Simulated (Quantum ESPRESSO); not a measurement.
System: MgO (Periclase), space group Fm-3m.

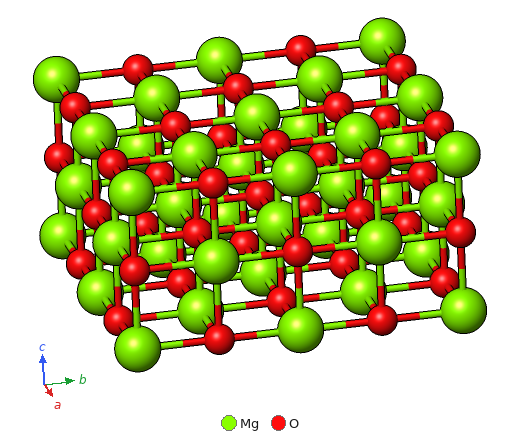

The structure (magnesium green, oxygen red). 2×2×1 conventional cells are drawn. Some periodic images of atoms are drawn too.

Symmetry: Fm-3m, No. 225, cubic system. The conventional cell has a = 4.160 Å, b = 4.160 Å, c = 4.160 Å, α = 90.00°, β = 90.00°, γ = 90.00°. Nearest to Mg lie 6 O at 2.08 Å. O has 6 Mg at 2.08 Å nearest. Farther neighbours and most contacts between anions are not listed.

```xyz
2
Lattice="-2.0802 0.0000 2.0802 0.0000 2.0802 2.0802 -2.0802 2.0802 0.0000" Properties=species:S:1:pos:R:3 pbc="T T T"
Mg    0.0000    0.0000    0.0000
O    -2.0802    2.0802    2.0802
```

Computed with Quantum ESPRESSO 7.5: DFT LDA, scalar-relativistic, plane waves, PseudoDojo norm-conserving pseudopotentials. Settings: cutoff 92 Ry, 12×12×12 k-mesh, fixed occupations, response threshold 1.00e-18, field response on, q point (0, 0, 0).

The database entry behind the starting cell differs from later determinations by our own check (about 0.1 % long), so it need not match the best structure at ambient conditions.

Q: Predict the Born charge (rows field, columns displacement), before the sum rule.

Neutrality makes the Born charges add up to zero. The most electronegative element, O, alone carries negative charge. Mean Born charge (rows field, columns displacement), before the sum rule: Mg1 1.97, O2 -1.97 e.

Born charge (rows field, columns displacement), before the sum rule (e), principal values of the symmetric part by kind of site:

```
atom  atoms with these values    low  middle   high   mean
 Mg1                        1   1.97    1.97   1.97   1.97
  O2                        1  -1.97   -1.97  -1.97  -1.97
```

In full for Mg1:

```
1.97 0.00 0.00
0.00 1.97 0.00
0.00 0.00 1.97
```

Measured cost of this study's runs, whether or not they are used above (LDA, MgO, 2 atoms, k-mesh 12×12×12, cutoff 92 Ry), all on 4 MPI ranks of Arm Neoverse V1, shared host:

| program | run | wall time |
| --- | --- | --- |
| Quantum ESPRESSO's pw.x | SCF | 8.2 s |
| Quantum ESPRESSO's ph.x | phonons by linear response | 2.2 min |

Each time is that of one step. Some steps read the files of earlier runs, which need not all be listed here.

[Host names and launcher messages were left out of these logs when they were recorded.]

[Logs are printed without paths, hosts, clocks, repeated set-up lines and the standing remarks that a program may print on its own settings, such as how far it seeks lower states.]

[Hosts, paths, dates, database ids (printed as entryN), source tags and the programs' standing remarks are cut or masked in the printed files.]
